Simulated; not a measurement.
# Single-point calculation of SnO2

- system: SnO2 (12 atoms in the cell)
- method: DFT LDA, scalar-relativistic, plane waves, PAW, no spin polarisation

The structure derives from a Materials Project entry. It belongs to a series of runs on one base structure; here: all atoms moved at random, sigma 0.25 A a component. Figures and captions count atoms from 1; the log counts them from 0 in places.

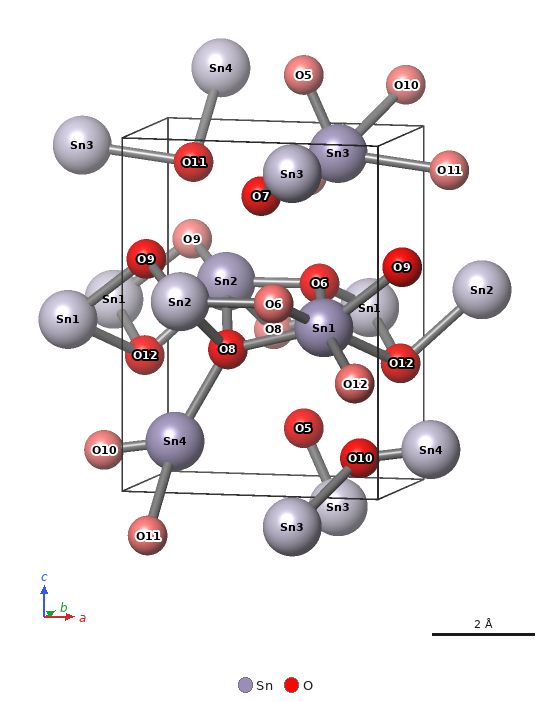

**Figure 1.** The structure (ball-and-stick view of the cell of the calculation, seen slightly off an axis; neighbours outside the cell are drawn fainter; atoms are numbered from 1 in the order of the input).

## Input
```yaml
crystal:
  lattice:
    - [5.2322631602, 0.0, 0.0]
    - [0.0, 3.4552501223, 0.0]
    - [0.0, 0.0, 7.0227527421]
  atoms:
    - { symbol: Sn, position: [0.7482942074, 0.222898657, 0.4676528847] }
    - { symbol: Sn, position: [0.2606373442, 0.8141632235, 0.5533294409] }
    - { symbol: Sn, position: [0.7087784142, 0.7557931024, 0.9295903771] }
    - { symbol: Sn, position: [0.1696331024, 0.2062046941, 0.1336327582] }
    - { symbol: O, position: [0.5763635741, 0.7454081969, 0.1492080936] }
    - { symbol: O, position: [0.620927764, 0.8396405847, 0.5546371663] }
    - { symbol: O, position: [0.4950536619, 0.2726887532, 0.8313371983] }
    - { symbol: O, position: [0.3644524973, 0.273520879, 0.394225251] }
    - { symbol: O, position: [0.0591505867, 0.1979401409, 0.6476529924] }
    - { symbol: O, position: [0.8929760866, 0.2027289479, 0.102991409] }
    - { symbol: O, position: [0.1409028052, 0.7693347111, 0.8911668452] }
    - { symbol: O, position: [0.9628299559, 0.6996781093, 0.3445755833] }
basis:
  ecutwfc: 420
kpoints:
  mp_grid: { grid: [6, 8, 4] }
hamiltonian:
  xc: lda
scf:
  occupations: { method: gaussian, width: 0.05 }
output:
  forces: true
  stress: true
  eigenvalues: true
```

Launch command:
```bash
dft run input.yaml --threads 2 --pin off --max-ram 5120MiB --backend cpu --events-out ev --progress --plain --runs-dir out
```

## What the program printed
```
Engine: dft, x86_64-unknown-linux-gnu
Pseudopotentials: kind: paw
Pseudopotential: Sn, paw, valence charge 14, recommended cutoff 420 eV (normal), Sn.paw
Pseudopotential: O, paw, valence charge 6, recommended cutoff 420 eV (normal), O.paw
Functional definition: SPW92
  exchange = slater_x
  correlation = pw_c
Crystal: 12 atoms, lattice volume = 126.963 Å³
Basis set: ecut = 420 eV, 2501 PW (Γ)
Bands: 64, of which v1, the nominal top of the filled ones, is band 52 counted from 1 (51 counted from 0)
Symmetry: 1 space group operations
Space group: P1 (ITA 1), of the structure as read, at distance tolerance 5.0e-5 Å
k-points: 100 of 192 (time reversal used)
Non-local potential: Sn, projectors of the file, l = 0: 2, l = 1: 2, l = 2: 2, l = 3: 2
Non-local potential: O, projectors of the file, l = 0: 2, l = 1: 2, l = 2: 1
PAW form: soft (Blöchl's): semilocal exchange-correlation on the pseudo side does not see the compensation charge
PAW frozen core: Sn, regenerated for the run's functional, and the local potential with it (the file was generated under x = pbe(κ = 0.804, μ = 0.2195149727645171), c = pbe(β = 0.06672455060314922))
PAW frozen core: O, regenerated for the run's functional, and the local potential with it (the file was generated under x = pbe(κ = 0.804, μ = 0.2195149727645171), c = pbe(β = 0.06672455060314922))
PAW one-centre angular grid: Sn, 590 points (default); XC on 64 Gauss nodes
PAW one-centre angular grid: O, 110 points (default); XC on 64 Gauss nodes
Initial density: superposition of atomic densities (neutral atoms: chi_scale 0, normalization atom), corrected by the library's trained network
Initial wavefunctions: pseudopotential atomic-orbital guess
Functional: x = slater, c = lda
SCF iter   1: F=—  HF=-27941.411982 eV  |F-HF|=—  |Δ(HF+E_count)|=         —  Δρ=1.98e-2  dr2=4.06e-1  ethr=1.77e-3  ⟨swp⟩=6.6  Hψ=30058  notcnv=0  defer=125
preconditioner: auto → Resta (q_TF=auto, 2.639 Å⁻¹)  ε∞=4.3  [insulator: Δε(μ)=0.352 eV  Ē_g=18.572 eV  σ=0.050 eV  W_gap=0.51  n_scr=42 (ndim 8)  ℏωp=33.6 eV  f_vac=0.000  D(μ)=0.42/eV (n_scr^D=0)  ε∞_Penn≈4.3]
SCF iter   2: F=—  HF=-27941.315244 eV  |F-HF|=—  |Δ(HF+E_count)|=   9.67e-2  Δρ=7.79e-3  dr2=6.91e-2  ethr=3.90e-4  ⟨swp⟩=2.9  Hψ=11368  notcnv=0  defer=791
SCF iter   3: F=—  HF=-27941.296909 eV  |F-HF|=—  |Δ(HF+E_count)|=   1.83e-2  Δρ=1.32e-3  dr2=2.24e-3  ethr=6.65e-5  ⟨swp⟩=2.9  Hψ=10819  notcnv=0  defer=791
SCF iter   4: F=—  HF=-27941.296346 eV  |F-HF|=—  |Δ(HF+E_count)|=   5.63e-4  Δρ=2.46e-4  dr2=6.26e-5  ethr=2.15e-6  ⟨swp⟩=2.0  Hψ=8126  notcnv=0  defer=391
automatic band count: iteration 4 solves 60 bands in place of 64: the levels show a gap, and the empty bands left out lie too high to hold charge; the band table lists the bands solved (type scf.n_extra_bands for more)
SCF iter   5: F=—  HF=-27941.296328 eV  |F-HF|=—  |Δ(HF+E_count)|=   1.80e-5  Δρ=7.21e-5  dr2=9.30e-6  ethr=6.02e-8  ⟨swp⟩=2.0  Hψ=10678  notcnv=0  defer=391
SCF iter   6: F=—  HF=-27941.296326 eV  |F-HF|=—  |Δ(HF+E_count)|=   2.14e-6  Δρ=1.41e-5  dr2=2.46e-7  ethr=8.94e-9  ⟨swp⟩=2.0  Hψ=7230  notcnv=0  defer=391
SCF iter   7: F=-27941.296326 eV  HF=-27941.296326 eV  |F-HF|=9.72e-9  |Δ(HF+E_count)|=   2.66e-8  Δρ=3.89e-6  dr2=1.59e-8  ethr=9.62e-11  ⟨swp⟩=11.2  Hψ=28997  notcnv=0
SCF 1 converged in 7 iterations: F = -27941.296326 eV  dr2 = 1.59e-8
  greatest PAW one-centre occupation: 0.997 electrons in one spin orbital (limit 2), on the Sn atom at site 3 (counted from 0), in its partial waves of l = 2
SCF converged after 7 iterations
Free energy (F): -27941.296326 eV
Harris-Foulkes:  -27941.296326 eV  (|F-HF|=9.72e-9)
Internal energy: -27941.295807 eV  (E = F + TS)
E sigma→0 (E₀):  -27941.296067 eV
Entropy (-TS):   -0.000519 eV (-0.043 meV/atom)
Fermi energy:    12.297357 eV
--- Per-component energies (eV) ---
  E_band       = -57.149814
  E_kinetic    = 2191.938554
  E_local      = -5038.610019  (includes V_loc(G=0)·N_el)
  E_nonlocal   = 310.457541
  E_hartree    = 2700.078584
  E_xc         = -2095.910041
  E_vxc        = -1142.519224  (∫ρ·V_xc dr)
  E_paw        = -17199.242358  (= ΣΔE_a)
  E_vpaw       = -1778.594148  (= ΣTr[D̂ρ^β])
  E_aug_tail   = 0.020112  (compensation charges beyond the density's cutoff)
  E_ewald      = -8812.503144
  E_core_change = 2.474965  (= ΣΔE_core)
  E_smearing   = -0.000519  (= −TS)
  E_closure    = -0.000000  (closes the sum)
  Σ components = -27941.296326   (vs F -27941.296326, Δ=0.00e0)
--- Forces (eV/Å), atoms counted from 1 ---
  atom   1  Sn     8.61702879    15.62030460    -8.40068158
  atom   2  Sn    -2.11799222    -5.67283764     1.27081186
  atom   3  Sn     4.02681015     0.27785013    -8.77898511
  atom   4  Sn    38.52549659     0.59525723     2.26709730
  atom   5  O     -7.39938583    -0.17245593     9.14166269
  atom   6  O     -5.15990306   -16.66623506     8.17197051
  atom   7  O      2.33471605    -0.10950852     0.03402251
  atom   8  O      0.17328027     1.57580692    -1.80860829
  atom   9  O     -4.05775491     4.49499639     0.56265395
  atom  10  O    -35.41810248     0.97476803    -5.35687881
  atom  11  O     -1.34926809    -1.25116387     1.52992676
  atom  12  O      1.82502100     0.33322926     1.36704318
  max |Σ_I F_I| component: 5.37e-5 eV/Å
--- Stress (GPa, compression-positive) ---
       90.518253       5.852730      -7.467034
        5.852729      32.702760     -12.519781
       -7.467030     -12.519780      28.736069
  P = ⅓ Tr σ = 50.6524 GPa (506.524 kbar)
--- Band table (eV; the first three rows and the last of 100) ---
  k-point 0: bands = ["-12.8926", "-12.3582", "-10.2210", "-9.8283", "-9.6291", "-9.5976", "-9.5243", "-9.4216", "-9.3492", "-9.2801", "-9.2468", "-9.1450", "-9.0868", "-9.0372", "-8.9281", "-8.8254", "-8.1931", "-8.1597", "-8.1358", "-8.0360", "-7.9321", "-6.2273", "-5.6754", "-5.4241", "-4.5044", "-4.1403", "-3.2674", "-2.6743", "3.1387", "4.0133", "4.9334", "5.4437", "6.4934", "6.9957", "7.2390", "7.5449", "7.9476", "8.0536", "8.4352", "8.4981", "9.0130", "9.2052", "9.5539", "9.7983", "9.9515", "10.2290", "10.5673", "11.0547", "11.1299", "11.2798", "11.5958", "11.8149", "12.1170", "14.4460", "14.8463", "15.5253", "17.1488", "18.3384", "19.0196", "19.3267"]
  k-point 1: bands = ["-12.8923", "-12.3579", "-10.2179", "-9.8295", "-9.6291", "-9.5972", "-9.5251", "-9.4223", "-9.3491", "-9.2790", "-9.2467", "-9.1461", "-9.0877", "-9.0375", "-8.9260", "-8.8253", "-8.1912", "-8.1567", "-8.1354", "-8.0365", "-7.9203", "-6.3189", "-5.8186", "-5.1713", "-4.5347", "-4.0816", "-3.3252", "-2.6710", "3.0966", "3.9131", "5.1897", "5.4800", "6.5568", "6.9447", "7.1271", "7.4025", "7.8981", "8.0804", "8.4069", "8.6679", "8.9602", "9.3230", "9.5051", "9.6484", "9.8986", "10.1649", "10.5684", "10.7481", "11.1388", "11.2774", "11.6527", "11.9225", "12.7325", "14.3889", "14.8800", "15.2838", "17.1361", "18.2592", "19.0966", "19.4895"]
  k-point 2: bands = ["-12.8920", "-12.3576", "-10.2147", "-9.8307", "-9.6292", "-9.5969", "-9.5261", "-9.4229", "-9.3491", "-9.2779", "-9.2466", "-9.1472", "-9.0888", "-9.0378", "-8.9238", "-8.8252", "-8.1895", "-8.1536", "-8.1349", "-8.0370", "-7.9069", "-6.4210", "-5.8466", "-5.0424", "-4.5453", "-4.0050", "-3.4049", "-2.6660", "3.0555", "3.8427", "5.4281", "5.5163", "6.7752", "6.8130", "6.9477", "7.2980", "7.7820", "8.1807", "8.4112", "8.7454", "8.7657", "9.3495", "9.6186", "9.6558", "9.8480", "10.0936", "10.4651", "10.6567", "11.1143", "11.2934", "11.6731", "11.9420", "13.7028", "13.8550", "14.9231", "15.1073", "17.1149", "18.1869", "19.1787", "19.6865"]
  k-point 99: bands = ["-12.8622", "-12.2631", "-10.3701", "-9.6626", "-9.5988", "-9.5326", "-9.4671", "-9.4101", "-9.3426", "-9.2945", "-9.2411", "-9.2039", "-9.1027", "-9.0021", "-8.8995", "-8.8234", "-8.4176", "-8.1439", "-8.1031", "-8.0218", "-6.8727", "-6.6030", "-4.7611", "-4.6514", "-4.3728", "-3.8922", "-3.7182", "-3.4121", "2.3362", "3.5144", "4.7584", "5.1445", "5.2891", "5.5689", "6.3185", "6.6398", "6.8318", "7.1142", "7.8111", "8.5387", "9.3234", "9.6338", "9.7029", "9.8745", "10.1507", "10.1972", "10.5469", "11.0448", "11.2309", "11.3346", "11.4915", "12.0778", "14.5376", "14.9535", "15.3350", "15.5631", "17.1502", "18.2319", "18.7177", "19.2991"]
```

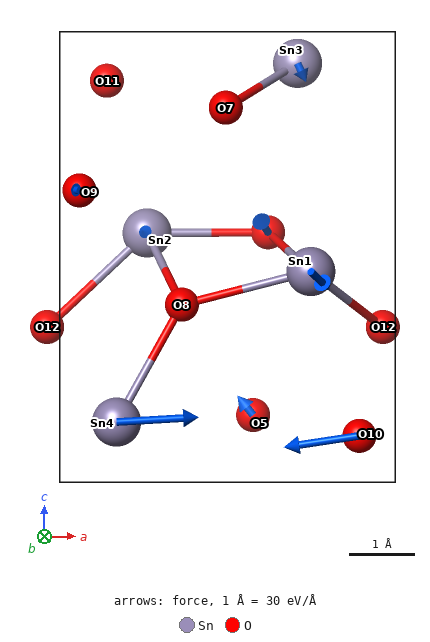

**Figure 2.** Forces on the atoms as blue arrows (ball-and-stick view of the cell of the calculation, along the b axis; atoms are numbered from 1 in the order of the input); the smallest are left out. The largest act on Sn4 (38.60 eV/Å); O10 (35.83 eV/Å); Sn1 (19.72 eV/Å); O6 (19.27 eV/Å), among others. The geometry is not a stationary point of this energy.

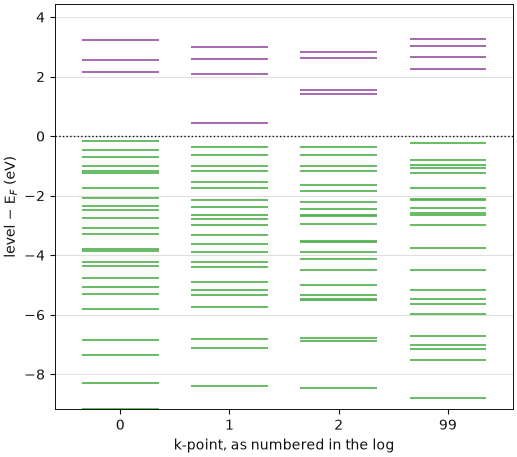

**Figure 3.** Kohn–Sham levels near the Fermi level (dotted) at the few k-points that the log prints; levels within 0.02 eV of each other stand side by side. The system is metallic on the full mesh.

## Key numbers

```json
{"quantity": "outcome", "value": "converged"}
{"quantity": "space group (tolerance 0.01 Å)", "value": "P1 (1)"}
{"quantity": "electrons treated", "value": "104"}
{"quantity": "free energy", "value": "−27941.2963 eV"}
{"quantity": "Fermi energy", "value": "12.297 eV"}
{"quantity": "gap on the k-point mesh", "value": "none (metallic)"}
{"quantity": "pressure", "value": "50.65 GPa"}
{"quantity": "largest force (length of the vector)", "value": "38.597 eV/Å"}
{"quantity": "hardware", "value": "2 threads of AMD EPYC (Zen 3), 189 GiB of memory available, shared host"}
{"quantity": "wall time", "value": "95 s (CPU time 2.9 min)"}
{"quantity": "peak memory", "value": "0.79 GiB"}
```
